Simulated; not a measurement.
# Monte Carlo simulation of the spins in NiS

NiS, hexagonal, space group P6₃/mmc (No. 194); a = 3.430 Å and c = 5.340 Å. Classical Heisenberg spins (512 of them), simulated by Monte Carlo with exchange couplings computed with PBEsol with a Hubbard term (U − J = 6.0 eV on Ni, a chosen value on which the result depends).

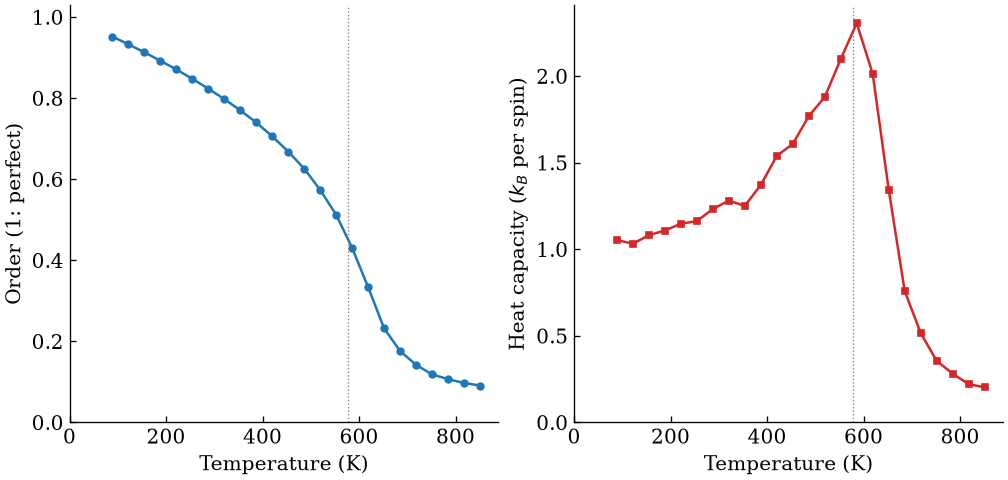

The heat capacity peaks near 577 K, where the antiferromagnetic order breaks down. Mean-field theory with the same couplings puts the transition at 737 K, about 30 % higher, because it leaves out the fluctuations of neighbouring spins. Couplings and temperature belong to the order that was computed; the real material may order differently. Above the peak a little order remains because the simulated piece of crystal is finite, and the scatter of the points is statistical. Towards low temperature the heat capacity tends to one k_B per spin, not to zero: the spins are classical vectors.

Measured cost: 13 min on 4 threads of Arm Neoverse V1, shared host (SCF, exchange couplings and bands, from a saved state, PBEsol+U, spin-polarised, NiS, 4 atoms, k-mesh 10×10×6, cutoff 420 eV). The earlier runs whose files it reads are not counted.
